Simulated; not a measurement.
**Ag (Fm-3m, 1 atom in the cell): phonons and vibrational spectra**

How does Ag (Fm-3m, 1 atom in the cell) vibrate, and is this structure a minimum?

Method: DFT PBEsol, scalar-relativistic, plane waves, PAW.

### Step 1. The structure

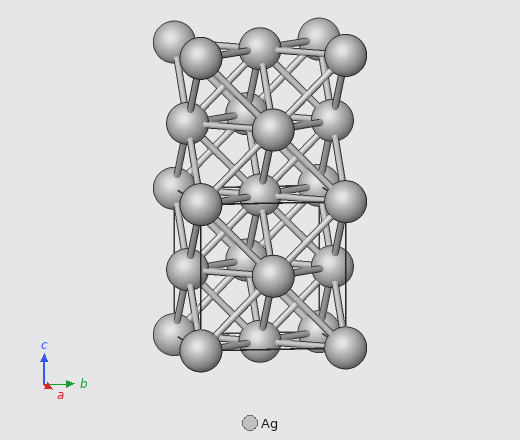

The starting structure, seen slightly off an axis (silver light grey). 1×1×2 cells are drawn. This picture shows the conventional cell, with its axes. Some periodic images of atoms are drawn too.

### Step 2. Bringing the structure to rest

Harmonic phonons are second derivatives at a point where the forces vanish, and they are wanted at zero stress, so atoms and cell are relaxed first.

File input.yaml:

```yaml
crystal:
  lattice:
    - [0.0, 2.04275, 2.04275]
    - [2.04275, 0.0, 2.04275]
    - [2.04275, 2.04275, 0.0]
  atoms:
    - { symbol: Ag, position: [0.0, 0.0, 0.0] }
kpoints:
  mp_grid: { grid: [22, 22, 22] }
hamiltonian:
  xc: pbesol
scf:
  occupations: { method: gaussian, width: 0.1 }
output:
  forces: true
  stress: true
  eigenvalues: true
relax:
  adjacent_minimum: "off"
  f_tol: 0.005
  max_steps: 80
  cell: { stress_tol: 0.05 }
```

Run with:

```console
> dft run input.yaml --threads 4 --pin off --max-ram 7168MiB --backend cpu --events-out ev --progress --plain --runs-dir out
```

Numbers of over 12 decimals in the logs are rounded to 6 here.

The program printed:

```text
Engine: dft, aarch64-unknown-linux-gnu
Pseudopotentials: kind: paw
Pseudopotential: Ag, paw, valence charge 19, recommended cutoff 420 eV (normal), Ag.paw
Functional definition: PBEsol
  exchange = pbesol_x
  correlation = pbesol_c
Crystal: 1 atoms, lattice volume = 17.048 Å³
Basis set: ecut = 420 eV, 331 PW (Γ), exchange–correlation on 40×40×40 points (8 copies of the dense FFT grid, shifted against one another)
Bands: 14, of which v1, the nominal top of the filled ones, is band 10 counted from 1 (9 counted from 0)
Symmetry: 48 space group operations
Space group: Fm-3m (ITA 225), of the structure as read, at distance tolerance 2.6e-5 Å
k-points: 328 of 10648
Non-local potential: Ag, projectors of the file, l = 0: 3, l = 1: 2, l = 2: 2, l = 3: 1
PAW form: soft (Blöchl's): semilocal exchange-correlation on the pseudo side does not see the compensation charge
PAW frozen core: Ag, regenerated for the run's functional, and the local potential with it (the file was generated under x = pbe(κ = 0.804, μ = 0.219515), c = pbe(β = 0.066725))
PAW one-centre angular grid: Ag, 590 points (default); XC on 64 Gauss nodes
Initial density: superposition of atomic densities (neutral atoms: chi_scale 0, normalization atom), corrected by the library's trained network
Initial wavefunctions: pseudopotential atomic-orbital guess
Functional: x = pbesol(κ = 0.804, μ = 0.123457), c = pbesol(β = 0.046)
SCF iter   1: F=—  HF=-7522.251739 eV  |F-HF|=—  |Δ(HF+E_count)|=         —  Δρ=9.92e-3  dr2=1.56e-2  ethr=1.77e-3  ⟨swp⟩=4.7  Hψ=22713  notcnv=0
preconditioner: auto → none  [metal: Δε(μ)=0.055 eV  Ē_g=16.097 eV  σ=0.100 eV  W_gap=0.30  n_scr=8 (ndim 8)  ℏωp=29.8 eV  f_vac=0.000  D(μ)=0.22/eV (n_scr^D=0)  sad-step TF]
SCF iter   2: F=—  HF=-7522.247355 eV  |F-HF|=—  |Δ(HF+E_count)|=   4.38e-3  Δρ=2.74e-3  dr2=1.23e-3  ethr=8.20e-5  ⟨swp⟩=1.6  Hψ=7925  notcnv=0
SCF iter   3: F=—  HF=-7522.246999 eV  |F-HF|=—  |Δ(HF+E_count)|=   3.56e-4  Δρ=8.67e-4  dr2=4.06e-5  ethr=6.49e-6  ⟨swp⟩=2.2  Hψ=6018  notcnv=0
SCF iter   4: F=—  HF=-7522.246996 eV  |F-HF|=—  |Δ(HF+E_count)|=   2.82e-6  Δρ=1.21e-4  dr2=8.81e-7  ethr=2.14e-7  ⟨swp⟩=2.0  Hψ=7500  notcnv=0
iter 5 did not close the SCF: its close was put off for the readings that it lacked (scf_convergence_deferred on its scf_iter line)
SCF iter   5: F=-7522.246997 eV  HF=-7522.246997 eV  |F-HF|=8.59e-9  |Δ(HF+E_count)|=   3.45e-7  Δρ=1.12e-5  dr2=1.35e-8  ethr=4.64e-9  ⟨swp⟩=2.0  Hψ=7499  notcnv=0
SCF iter   6: F=-7522.246997 eV  HF=-7522.246997 eV  |F-HF|=3.09e-11  |Δ(HF+E_count)|=   1.87e-9  Δρ=5.50e-7  dr2=3.84e-11  ethr=7.11e-11  ⟨swp⟩=2.8  Hψ=15301  notcnv=0
SCF 1 converged in 6 iterations: F = -7522.246997 eV  dr2 = 3.84e-11
  greatest PAW one-centre occupation: 1.001 electrons in one spin orbital (limit 2), on the Ag atom at site 0 (counted from 0), in its partial waves of l = 0
relax step   1: F+E_penalty+E_count = -7522.24699669 eV  Δ(F+E_penalty+E_count) = +0.000e0 eV  max|allowed force component| = 0.000e0 eV/Å  Δτ_max = 0.0000 Å  P = -2.578 GPa  Ω = 17.048 Å³  (6 SCF iters, dr2 threshold 1.00e-7 eV, accepted)
Crystal: 1 atoms, lattice volume = 16.332 Å³
Initial density: handed on by an earlier stage of this run
Initial wavefunctions: those handed on with the density
iter 1 solved again at ethr=2.20e-5 eV; its pass at ethr=3.10e-3 eV (dr2=4.17e-3 eV) is discarded
SCF iter   1: F=—  HF=-7522.249091 eV  |F-HF|=—  |Δ(HF+E_count)|=         —  Δρ=4.57e-3  dr2=3.73e-3  ethr=2.20e-5  ⟨swp⟩=1.0  Hψ=30574  notcnv=0
preconditioner: auto → none  [metal: Δε(μ)=0.034 eV  Ē_g=16.581 eV  σ=0.100 eV  W_gap=0.19  n_scr=8 (ndim 8)  ℏωp=30.5 eV  f_vac=0.000  D(μ)=0.22/eV (n_scr^D=0)]
SCF iter   2: F=—  HF=-7522.248211 eV  |F-HF|=—  |Δ(HF+E_count)|=   8.79e-4  Δρ=2.66e-3  dr2=6.16e-4  ethr=1.96e-5  ⟨swp⟩=2.1  Hψ=6535  notcnv=0
SCF iter   3: F=—  HF=-7522.248030 eV  |F-HF|=—  |Δ(HF+E_count)|=   1.81e-4  Δρ=7.18e-4  dr2=4.05e-5  ethr=3.24e-6  ⟨swp⟩=2.5  Hψ=7146  notcnv=0
SCF iter   4: F=—  HF=-7522.247983 eV  |F-HF|=—  |Δ(HF+E_count)|=   4.70e-5  Δρ=5.67e-5  dr2=1.69e-7  ethr=2.13e-7  ⟨swp⟩=1.9  Hψ=5738  notcnv=0
SCF iter   5: F=-7522.247983 eV  HF=-7522.247983 eV  |F-HF|=2.96e-10  |Δ(HF+E_count)|=   7.04e-8  Δρ=5.18e-6  dr2=2.25e-9  ethr=5.26e-10  ⟨swp⟩=5.0  Hψ=19837  notcnv=0
SCF 2 converged in 5 iterations: F = -7522.247983 eV  dr2 = 2.25e-9
relax step   2: F+E_penalty+E_count = -7522.24798349 eV  Δ(F+E_penalty+E_count) = -9.868e-4 eV  max|allowed force component| = 0.000e0 eV/Å  Δτ_max = 0.0000 Å  P = +2.468 GPa  Ω = 16.332 Å³  energy of the carried Pulay correction = +1.976e-4 eV  (5 SCF iters, dr2 threshold 1.00e-7 eV, accepted)
Crystal: 1 atoms, lattice volume = 16.674 Å³
iter 1 solved again at ethr=4.42e-6 eV; its pass at ethr=3.10e-3 eV (dr2=8.41e-4 eV) is discarded
SCF iter   1: F=—  HF=-7522.250596 eV  |F-HF|=—  |Δ(HF+E_count)|=         —  Δρ=2.21e-3  dr2=9.06e-4  ethr=4.42e-6  ⟨swp⟩=1.3  Hψ=29899  notcnv=0
preconditioner: auto → none  [metal: Δε(μ)=0.057 eV  Ē_g=16.421 eV  σ=0.100 eV  W_gap=0.31  n_scr=8 (ndim 8)  ℏωp=30.2 eV  f_vac=0.000  D(μ)=0.22/eV (n_scr^D=0)]
SCF iter   2: F=—  HF=-7522.250387 eV  |F-HF|=—  |Δ(HF+E_count)|=   2.10e-4  Δρ=1.31e-3  dr2=1.54e-4  ethr=4.42e-6  ⟨swp⟩=2.1  Hψ=6506  notcnv=0
SCF iter   3: F=—  HF=-7522.250330 eV  |F-HF|=—  |Δ(HF+E_count)|=   5.65e-5  Δρ=3.54e-4  dr2=1.04e-5  ethr=8.08e-7  ⟨swp⟩=2.4  Hψ=7078  notcnv=0
SCF iter   4: F=—  HF=-7522.250327 eV  |F-HF|=—  |Δ(HF+E_count)|=   3.24e-6  Δρ=3.09e-5  dr2=5.35e-8  ethr=5.26e-10  ⟨swp⟩=3.3  Hψ=18159  notcnv=0
SCF iter   5: F=-7522.250327 eV  HF=-7522.250327 eV  |F-HF|=1.27e-10  |Δ(HF+E_count)|=   1.63e-8  Δρ=1.50e-6  dr2=7.85e-11  ethr=2.82e-10  ⟨swp⟩=1.0  Hψ=13641  notcnv=0
SCF 3 converged in 5 iterations: F = -7522.250327 eV  dr2 = 7.85e-11
relax step   3: F+E_penalty+E_count = -7522.25032707 eV  Δ(F+E_penalty+E_count) = -2.344e-3 eV  max|allowed force component| = 0.000e0 eV/Å  Δτ_max = 0.0000 Å  P = -0.128 GPa  Ω = 16.674 Å³  energy of the carried Pulay correction = +1.020e-4 eV  (5 SCF iters, dr2 threshold 1.00e-7 eV, accepted)
[...]
relax step   4: F+E_penalty+E_count = -7522.25033912 eV  Δ(F+E_penalty+E_count) = -1.205e-5 eV  max|allowed force component| = 0.000e0 eV/Å  Δτ_max = 0.0000 Å  P = -0.003 GPa  Ω = 16.657 Å³  energy of the carried Pulay correction = +1.069e-4 eV  (3 SCF iters, dr2 threshold 4.07e-8 eV, accepted)
Initial wavefunctions: pseudopotential atomic-orbital guess (no wavefunctions were taken with the density)
iter 1 solved again at ethr=4.75e-8 eV; its pass at ethr=3.10e-3 eV (dr2=9.03e-6 eV) is discarded
SCF iter   1: F=—  HF=-7522.250230 eV  |F-HF|=—  |Δ(HF+E_count)|=         —  Δρ=6.47e-5  dr2=1.51e-7  ethr=4.75e-8  ⟨swp⟩=2.8  Hψ=33909  notcnv=0
preconditioner: auto → none  [metal: Δε(μ)=0.061 eV  Ē_g=16.413 eV  σ=0.100 eV  W_gap=0.33  n_scr=8 (ndim 8)  ℏωp=30.2 eV  f_vac=0.000  D(μ)=0.22/eV (n_scr^D=0)]
SCF iter   2: F=—  HF=-7522.250225 eV  |F-HF|=—  |Δ(HF+E_count)|=   4.95e-6  Δρ=2.71e-5  dr2=3.75e-8  ethr=7.96e-10  ⟨swp⟩=2.5  Hψ=7789  notcnv=0
SCF iter   3: F=—  HF=-7522.250225 eV  |F-HF|=—  |Δ(HF+E_count)|=  9.63e-10  Δρ=1.25e-5  dr2=1.62e-8  ethr=1.98e-10  ⟨swp⟩=2.1  Hψ=6182  notcnv=0
SCF iter   4: F=—  HF=-7522.250225 eV  |F-HF|=—  |Δ(HF+E_count)|=   4.77e-9  Δρ=1.48e-6  dr2=5.81e-11  ethr=8.54e-11  ⟨swp⟩=2.6  Hψ=7351  notcnv=0
SCF iter   5: F=-7522.250225 eV  HF=-7522.250225 eV  |F-HF|=0.00e0  |Δ(HF+E_count)|=  1.39e-10  Δρ=4.63e-8  dr2=1.55e-13  ethr=1.00e-12  ⟨swp⟩=4.9  Hψ=16393  notcnv=0
SCF 5 converged in 5 iterations: F = -7522.250225 eV  dr2 = 1.55e-13
relax step   5: F+E_penalty+E_count = -7522.25022461 eV  Δ(F+E_penalty+E_count) = +1.145e-4 eV  max|allowed force component| = 0.000e0 eV/Å  Δτ_max = 0.0000 Å  P = +0.004 GPa  Ω = 16.657 Å³  stress off target by 4.33e-3 GPa  SCF on the basis re-selected at this cell (its energy is not comparable with the rows above)  (5 SCF iters)
basis re-selected at this cell: Δ(F+E_penalty+E_count) = +1.145e-4 eV, ΔP = +0.007 GPa vs the last step (what re-selecting the basis moved, of the pressure what is left beyond the Pulay correction that the steps carried, after the strain that the cell walked since its last selection, with what the two solves' SCF thresholds leave and, on support functions, any second-order correction that the steps lacked; it is no measure of the basis error at this ecutwfc). This SCF's stress stands 4.33e-3 GPa from its target on what of the cell is left free (relax.cell.stress_tol is 5.00e-2 GPa) and its largest allowed force component is 0.00e0 eV/Å (relax.f_tol is 5.00e-3 eV/Å): [rest of the remark cut]
SCF converged after 5 iterations
Free energy (F): -7522.250225 eV
Harris-Foulkes:  -7522.250225 eV  (|F-HF|=0.00e0)
Internal energy: -7522.249128 eV  (E = F + TS)
E sigma→0 (E₀):  -7522.249676 eV
Entropy (-TS):   -0.001097 eV (-1.097 meV/atom)
Fermi energy:    17.716343 eV
--- Per-component energies (eV) ---
  E_band       = -227.754729
  E_kinetic    = 527.471300
  E_local      = -2157.308883  (includes V_loc(G=0)·N_el)
  E_nonlocal   = 82.418713
  E_hartree    = 982.620900
  E_xc         = -183.853016
  E_vxc        = -234.597843  (∫ρ·V_xc dr)
  E_paw        = -3834.422259  (= ΣΔE_a)
  E_vpaw       = -410.980096  (= ΣTr[D̂ρ^β])
  E_aug_tail   = 0.000298  (compensation charges beyond the density's cutoff)
  E_ewald      = -2939.498920
  E_core_change = 0.322739  (= ΣΔE_core)
  E_smearing   = -0.001097  (= −TS)
  E_closure    = 0.000000  (closes the sum)
  Σ components = -7522.250225   (vs F -7522.250225, Δ=0.00e0)
--- Forces (eV/Å), atoms counted from 1 ---
  atom   1  Ag    -0.00000000     0.00000000    -0.00000000
  max |Σ_I F_I| component: 5.75e-32 eV/Å
--- Stress (GPa, compression-positive) ---
        0.004330      -0.000000      -0.000000
        0.000000       0.004330      -0.000000
       -0.000000      -0.000000       0.004330
  P = ⅓ Tr σ = 0.0043 GPa (0.043 kbar)
--- Band table (eV; the first three rows and the last of 328) ---
  k-point 0: bands = [... 6 lower, 12.8693, 12.8693, 13.9654, 13.9654, 33.5812, 37.2968, 37.2968, 37.2968]
  k-point 1: bands = [... 6 lower, 12.8885, 12.8885, 13.9577, 13.9577, 33.6068, 36.7276, 37.3330, 37.3330]
  k-point 2: bands = [... 6 lower, 12.9411, 12.9411, 13.9395, 13.9395, 33.5917, 35.5448, 37.4310, 37.4310]
  k-point 327: bands = [... 6 lower, 12.7996, 13.9875, 15.0213, 23.1464, 24.2871, 24.7937, 26.0494, 39.6620]
--- Relaxed structure (4 steps of the walk, 4 accepted, 1 SCFs on fresh bases) ---
  F+E_penalty+E_count = -7522.25022461 eV   max|allowed force component| = 0.000e0 eV/Å   (the final SCF, on the basis selected at the relaxed cell)
  cell:  # Å, volume = 16.6566 Å³
    - [0, 2.026992, 2.026992]
    - [2.026992, 0, 2.026992]
    - [2.026992, 2.026992, 0]
  atoms:
    - { symbol: Ag, position: [0.0, 0.0, 0.0] }
```

It took 4.7 s on 4 threads of Arm Neoverse V2, shared host; peak memory 0.37 GiB; 17 s of CPU time.

Step by step:

```tsv
step	energy less that of the first step (eV)	largest force component (eV/Å)	pressure (GPa)	volume (Å³)
1	0.0000	0.0000	-2.58	17.05
2	-0.0010	0.0000	2.47	16.33
3	-0.0033	0.0000	-0.13	16.67
4	-0.0033	0.0000	0.00	16.66
5*	-0.0032	0.0000	0.00	16.66
```

Relaxation steps marked * repeat the geometry before them on a plane-wave basis chosen anew for their cell, so energy and pressure can jump there.

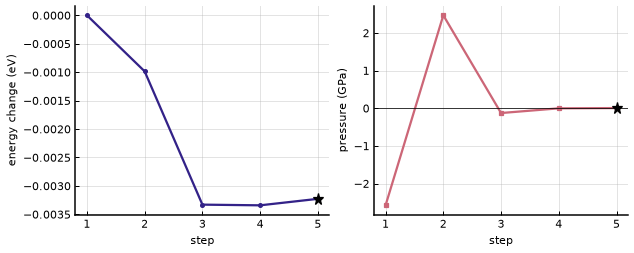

Energy and pressure along the relaxation. Stars mark steps on a basis chosen anew.

```tsv
conventional cell, symmetrised	before	after	change
a (Å)	4.085	4.054	-0.8 %
b (Å)	4.085	4.054	-0.8 %
c (Å)	4.085	4.054	-0.8 %
volume (Å³/atom)	17.05	16.66	-2.3 %
```

Final coordinates:

```xyz
1
Lattice="0.0000 2.0270 2.0270 2.0270 0.0000 2.0270 2.0270 2.0270 0.0000" Properties=species:S:1:pos:R:3 pbc="T T T"
Ag    0.0000    0.0000    0.0000
```

This step gave:

```
pressure          : 0.004330 GPa
volume per atom   : 16.66 Å³
gap on the k-mesh : 0 eV
```

In this step the volume went from 17.05 to 16.66 Å³/atom.

### Step 3. Tight relaxation

Phonons need a cell at rest on their own settings, so the relaxation is repeated with tight tolerances on forces and stress on the k mesh and occupations of the first response run.

File input.yaml:

```yaml
crystal:
  lattice:
    - [0.0, 2.0269917489, 2.0269917489]
    - [2.0269917489, 0.0, 2.0269917489]
    - [2.0269917489, 2.0269917489, 0.0]
  atoms:
    - { symbol: Ag, position: [0.0, 0.0, 0.0] }
kpoints:
  mp_grid: { grid: [24, 24, 24] }
hamiltonian:
  xc: pbesol
scf:
  occupations: { method: methfessel_paxton, width: 0.2 }
output:
  forces: true
  stress: true
  eigenvalues: true
relax:
  adjacent_minimum: "off"
  f_tol: 0.001
  max_steps: 60
  cell: { stress_tol: 0.01 }
```

The program printed:

```text
[...]
Crystal: 1 atoms, lattice volume = 16.657 Å³
Basis set: ecut = 420 eV, 331 PW (Γ), exchange–correlation on 40×40×40 points (8 copies of the dense FFT grid, shifted against one another)
Bands: 14, of which v1, the nominal top of the filled ones, is band 10 counted from 1 (9 counted from 0)
Symmetry: 48 space group operations
[...]
k-points: 413 of 13824
[...]
k-point 2: bands = [... 6 lower, 12.9358, 12.9358, 13.9486, 13.9486, 33.6185, 35.7584, 37.4215, 37.4215]
  k-point 412: bands = [... 6 lower, 12.5713, 13.9702, 15.0276, 23.7232, 23.7232, 24.8130, 26.0168, 40.4062]
--- Relaxed structure (3 steps of the walk, 3 accepted, 1 SCFs on fresh bases) ---
[...]
cell:  # Å, volume = 16.6512 Å³
    - [0, 2.026775, 2.026775]
    - [2.026775, 0, 2.026775]
    - [2.026775, 2.026775, 0]
  atoms:
    - { symbol: Ag, position: [0.0, 0.0, 0.0] }
[key lines of the parts left out:]
SCF converged after 4 iterations
Free energy (F): -7522.249473 eV
Fermi energy:    17.736014 eV
P = ⅓ Tr σ = -0.0001 GPa (-0.001 kbar)
```

The job ended after 4.4 s (4 threads; peak memory 0.38 GiB; 16 s of CPU time).

Little changed from the start: no atom moved by 0.005 Å and no cell edge by 0.1 %.

Numbers from this step:

```
pressure        : -8.46e-5 GPa
volume per atom : 16.65 Å³
```

The forces vanish by symmetry and the pressure is 0.000 GPa, within the tolerances set. The cell now holds 16.65 Å³/atom.

(Part 1 of 2 ends here.)

[Logs are printed without paths, hosts, clocks, repeated set-up lines and the standing remarks that a program may print on its own settings, such as how far it seeks lower states.]

[Hosts, paths, dates, database ids (printed as entryN), source tags and the programs' standing remarks are cut or masked in the printed files.]
